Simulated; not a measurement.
# NaIO₃ seen along its three axes

NaIO₃ (space group Pnma, No. 62), a = 6.378 Å, b = 7.844 Å and c = 5.804 Å. This is the relaxed structure, by PBEsol.

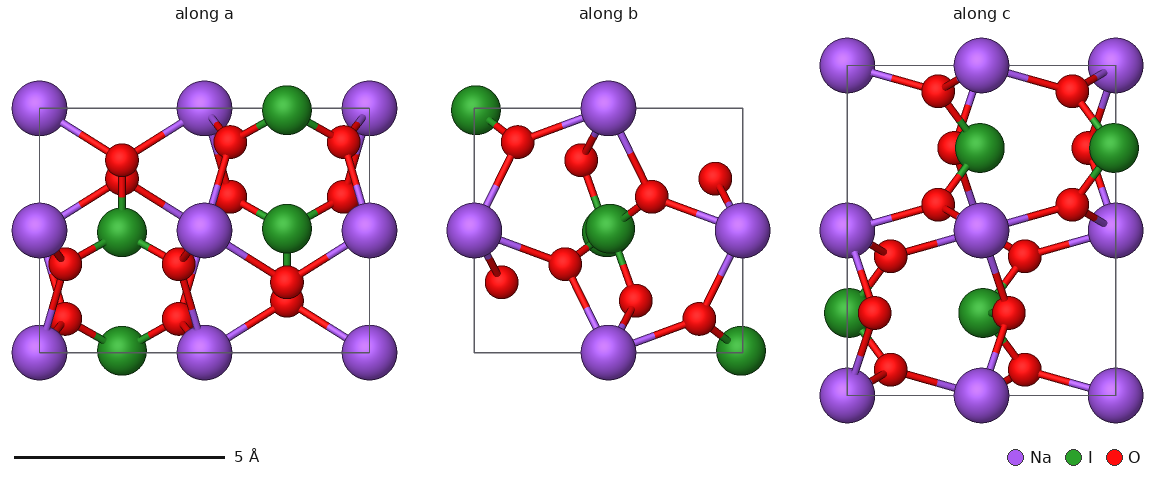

All three outlines are rectangles: b and c (7.84 by 5.80 Å) down a, a and c (6.38 by 5.80 Å) down b and a and b (6.38 by 7.84 Å) down c.

Atoms that lie behind one another merge in such a view: the 28 balls drawn show at 25 places down a, 16 places down b and 25 places down c.

Whether NaIO₃ takes this structure at room conditions isn't tested here.

Run time: 99 s on 4 threads of Arm Neoverse V2, shared host (cell relaxation, PBEsol, NaIO3, 20 atoms, k-mesh 5×4×5, cutoff 420 eV).
